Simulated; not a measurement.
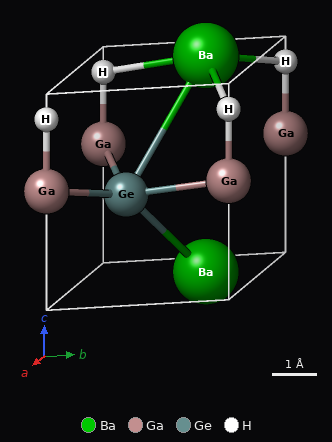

**Figure 1.** The structure (ball-and-stick view of the cell of the calculation, seen slightly off an axis). An atom can appear more than once, as a periodic image.

# Single-point calculation of BaGaGeH

- system: BaGaGeH (4 atoms in the cell)
- method: DFT PBEsol, scalar-relativistic, plane waves, PAW, no spin polarisation

The structure derives from an entry of the Crystallography Open Database. It belongs to a series of runs on one base structure; here: strain -0.015 along x and y, -0.015 along z, atoms carried along. Figures and captions count atoms from 1; the log counts them from 0 in places.

Input file:
```yaml
crystal:
  lattice:
    - [4.3101613102, 0.0, 0.0]
    - [-2.1550806551, 3.7327091891, 0.0]
    - [0.0, 0.0, 5.1896695]
  atoms:
    - { symbol: Ba, position: [0.3333333333, 0.6666666667, 0.0] }
    - { symbol: Ga, position: [0.0, 0.0, 0.5506] }
    - { symbol: Ge, position: [0.6666666667, 0.3333333333, 0.4463] }
    - { symbol: H, position: [0.0, 0.0, 0.883] }
basis:
  ecutwfc: 420
kpoints:
  mp_grid: { grid: [12, 12, 10] }
hamiltonian:
  xc: pbesol
scf:
  occupations: { method: gaussian, width: 0.15 }
output:
  forces: true
  stress: true
  eigenvalues: true
```

Launched with:
```bash
dft run input.yaml --threads 1 --pin off --max-ram 2560MiB --backend cpu --events-out ev --progress --plain --runs-dir out
```

Log:
```
Engine: dft, aarch64-unknown-linux-gnu
Pseudopotentials: kind: paw
Pseudopotential: Ba, paw, valence charge 10, recommended cutoff 420 eV (normal), Ba.paw
Pseudopotential: Ga, paw, valence charge 13, recommended cutoff 420 eV (normal), Ga.paw
Pseudopotential: Ge, paw, valence charge 14, recommended cutoff 420 eV (normal), Ge.paw
Pseudopotential: H, paw, valence charge 1, recommended cutoff 420 eV (normal), H.paw
Functional definition: PBEsol
  exchange = pbesol_x
  correlation = pbesol_c
Crystal: 4 atoms, lattice volume = 83.494 Å³
Basis set: ecut = 420 eV, 1607 PW (Γ), exchange–correlation on 60×60×72 points (8 copies of the dense FFT grid, shifted against one another)
Bands: 23, of which v1, the nominal top of the filled ones, is band 19 counted from 1 (18 counted from 0)
Symmetry: 6 space group operations
Space group: P3m1 (ITA 156), of the structure as read, at distance tolerance 4.4e-5 Å
k-points: 162 of 1440 (time reversal used)
Non-local potential: Ba, projectors of the file, l = 0: 3, l = 1: 2, l = 2: 2, l = 3: 2
Non-local potential: Ga, projectors of the file, l = 0: 2, l = 1: 2, l = 2: 3, l = 3: 1
Non-local potential: Ge, projectors of the file, l = 0: 2, l = 1: 2, l = 2: 3, l = 3: 1
Non-local potential: H, projectors of the file, l = 0: 2, l = 1: 1
PAW form: soft (Blöchl's): semilocal exchange-correlation on the pseudo side does not see the compensation charge
PAW frozen core: Ba, regenerated for the run's functional, and the local potential with it (the file was generated under x = pbe(κ = 0.804, μ = 0.2195149727645171), c = pbe(β = 0.06672455060314922))
PAW frozen core: Ga, regenerated for the run's functional, and the local potential with it (the file was generated under x = pbe(κ = 0.804, μ = 0.2195149727645171), c = pbe(β = 0.06672455060314922))
PAW frozen core: Ge, regenerated for the run's functional, and the local potential with it (the file was generated under x = pbe(κ = 0.804, μ = 0.2195149727645171), c = pbe(β = 0.06672455060314922))
PAW one-centre angular grid: Ba, 194 points (default); XC on 64 Gauss nodes
PAW one-centre angular grid: Ga, 590 points (default); XC on 64 Gauss nodes
PAW one-centre angular grid: Ge, 590 points (default); XC on 64 Gauss nodes
PAW one-centre angular grid: H, 110 points (default); XC on 64 Gauss nodes
Initial density: superposition of atomic densities (neutral atoms: chi_scale 0, normalization atom), corrected by the library's trained network
Initial wavefunctions: pseudopotential atomic-orbital guess
Functional: x = pbesol(κ = 0.804, μ = 0.12345679012345678), c = pbesol(β = 0.046)
SCF iter   1: F=—  HF=-13877.175398 eV  |F-HF|=—  |Δ(HF+E_count)|=         —  Δρ=4.46e-3  dr2=1.57e-2  ethr=1.77e-3  ⟨swp⟩=6.9  Hψ=18150  notcnv=0
preconditioner: auto → Resta (q_TF=auto, 2.393 Å⁻¹)  ε∞=3.1  [insulator: Δε(μ)=0.215 eV  Ē_g=16.714 eV  σ=0.150 eV  W_gap=0.67  n_scr=20 (ndim 8)  ℏωp=24.4 eV  f_vac=0.000  D(μ)=0.01/eV (n_scr^D=0)  ε∞_Penn≈3.1]
SCF iter   2: F=—  HF=-13877.169942 eV  |F-HF|=—  |Δ(HF+E_count)|=   5.46e-3  Δρ=2.15e-3  dr2=4.08e-3  ethr=4.13e-5  ⟨swp⟩=2.5  Hψ=6261  notcnv=0
SCF iter   3: F=—  HF=-13877.168969 eV  |F-HF|=—  |Δ(HF+E_count)|=   9.73e-4  Δρ=3.09e-4  dr2=8.74e-5  ethr=1.07e-5  ⟨swp⟩=2.0  Hψ=4531  notcnv=0
SCF iter   4: F=—  HF=-13877.168972 eV  |F-HF|=—  |Δ(HF+E_count)|=   3.17e-6  Δρ=1.16e-4  dr2=1.38e-5  ethr=2.30e-7  ⟨swp⟩=2.2  Hψ=6550  notcnv=0
SCF iter   5: F=—  HF=-13877.168975 eV  |F-HF|=—  |Δ(HF+E_count)|=   2.93e-6  Δρ=4.46e-5  dr2=2.15e-6  ethr=3.62e-8  ⟨swp⟩=2.0  Hψ=6644  notcnv=0
SCF iter   6: F=—  HF=-13877.168973 eV  |F-HF|=—  |Δ(HF+E_count)|=   1.63e-6  Δρ=1.23e-5  dr2=1.01e-7  ethr=5.65e-9  ⟨swp⟩=2.0  Hψ=6643  notcnv=0
SCF iter   7: F=-13877.168973 eV  HF=-13877.168973 eV  |F-HF|=5.95e-10  |Δ(HF+E_count)|=   5.44e-8  Δρ=2.24e-6  dr2=3.82e-9  ethr=2.63e-10  ⟨swp⟩=4.9  Hψ=16557  notcnv=0
SCF 1 converged in 7 iterations: F = -13877.168973 eV  dr2 = 3.82e-9
  greatest PAW one-centre occupation: 0.998 electrons in one spin orbital (limit 2), on the Ge atom at site 2 (counted from 0), in its partial waves of l = 2
```

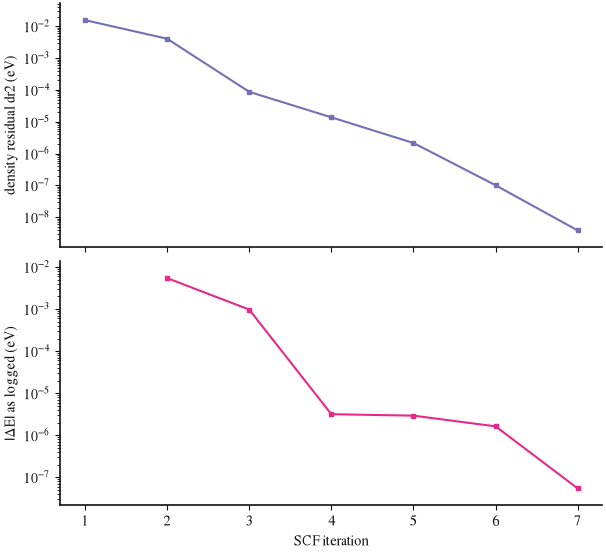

**Figure 2.** Convergence of the self-consistent field: density residual dr2 and size of the energy change against the SCF iteration. The residual falls at every step.

```
SCF converged after 7 iterations
Free energy (F): -13877.168973 eV
Harris-Foulkes:  -13877.168973 eV  (|F-HF|=5.95e-10)
Internal energy: -13877.168851 eV  (E = F + TS)
E sigma→0 (E₀):  -13877.168912 eV
Entropy (-TS):   -0.000122 eV (-0.031 meV/atom)
Fermi energy:    8.838448 eV
--- Per-component energies (eV) ---
  E_band       = -222.987048
  E_kinetic    = 410.535752
  E_local      = -5097.414930  (includes V_loc(G=0)·N_el)
  E_nonlocal   = 904.077552
  E_hartree    = 2295.584352
  E_xc         = -320.415009
  E_vxc        = -271.598763  (∫ρ·V_xc dr)
  E_paw        = -9068.118341  (= ΣΔE_a)
  E_vpaw       = -759.752991  (= ΣTr[D̂ρ^β])
  E_aug_tail   = -0.000977  (compensation charges beyond the density's cutoff)
  E_ewald      = -3003.349597
  E_core_change = 1.932347  (= ΣΔE_core)
  E_smearing   = -0.000122  (= −TS)
  E_closure    = -0.000000  (closes the sum)
  Σ components = -13877.168973   (vs F -13877.168973, Δ=0.00e0)
--- Forces (eV/Å), atoms counted from 1 ---
  atom   1  Ba     0.00000000    -0.00000000     0.01763962
  atom   2  Ga     0.00000000     0.00000000    -0.10680419
  atom   3  Ge     0.00000000    -0.00000000     0.02290112
  atom   4  H      0.00000000    -0.00000000     0.06624806
  max |Σ_I F_I| component: 1.54e-5 eV/Å
--- Stress (GPa, compression-positive) ---
       -0.582427       0.000000       0.000000
        0.000000      -0.582427       0.000000
        0.000000       0.000000      -0.983066
  P = ⅓ Tr σ = -0.7160 GPa (-7.160 kbar)
--- Band table (eV; the first three rows and the last of 162) ---
  k-point 0: bands = ["-18.6775", "-15.0013", "-15.0013", "-14.9425", "-14.9425", "-14.9298", "-6.0014", "-5.9366", "-5.9366", "-5.8972", "-5.8972", "-4.0938", "-3.6727", "-3.6727", "-1.2349", "4.1898", "7.5051", "8.1966", "8.1966", "9.2518", "12.1234", "12.1234", "12.8140"]
  k-point 1: bands = ["-18.6771", "-15.0013", "-15.0013", "-14.9425", "-14.9425", "-14.9298", "-6.0010", "-5.9365", "-5.9365", "-5.8974", "-5.8974", "-4.1341", "-3.6719", "-3.6719", "-1.1497", "4.0817", "7.5805", "8.2305", "8.2305", "9.2735", "11.8013", "11.8013", "12.5129"]
  k-point 2: bands = ["-18.6761", "-15.0013", "-15.0013", "-14.9425", "-14.9425", "-14.9298", "-6.0000", "-5.9363", "-5.9363", "-5.8978", "-5.8978", "-4.2322", "-3.6695", "-3.6695", "-0.9258", "3.8030", "7.7847", "8.3267", "8.3267", "9.3165", "11.3086", "11.3086", "11.9913"]
  k-point 161: bands = ["-18.6144", "-15.0005", "-15.0005", "-14.9435", "-14.9421", "-14.9275", "-5.9817", "-5.9544", "-5.9241", "-5.9100", "-5.8939", "-4.2403", "-4.0692", "-4.0104", "0.9327", "1.7590", "5.4179", "6.2602", "8.0820", "11.9776", "12.3676", "12.7380", "13.4138"]
```

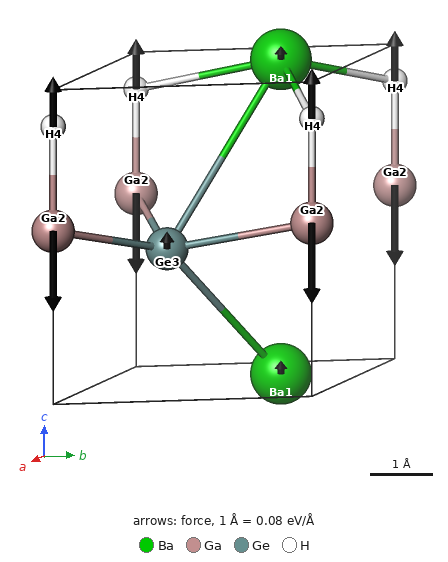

**Figure 3.** Forces on the atoms as black arrows (ball-and-stick view of the cell of the calculation, seen slightly off an axis; atoms are numbered from 1 in the order of the input). The largest act on Ga2 (0.11 eV/Å); H4 (0.07 eV/Å). The geometry is not a stationary point of this energy.

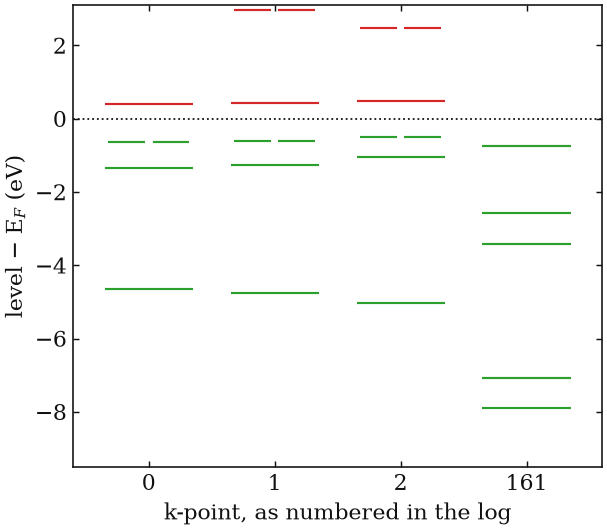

**Figure 4.** Kohn–Sham levels near the Fermi level (dotted) at the few k-points that the log prints; levels within 0.02 eV of each other stand side by side. Among these points the highest filled and lowest empty levels are 0.93 eV apart; the gap on the full mesh, 0.24 eV, has an edge at a point that isn't printed.

Results in brief:

```tsv
quantity	value
outcome	converged
space group (tolerance 0.01 Å)	P3m1 (156)
electrons treated	38
free energy	−13877.1690 eV
Fermi energy	8.838 eV
gap on the k-point mesh	0.24 eV
pressure	−0.72 GPa
largest force (length of the vector)	0.107 eV/Å
hardware	1 thread of Arm Neoverse V1, 24 GiB of memory available, shared host
wall time	31 s
peak memory	0.53 GiB
```
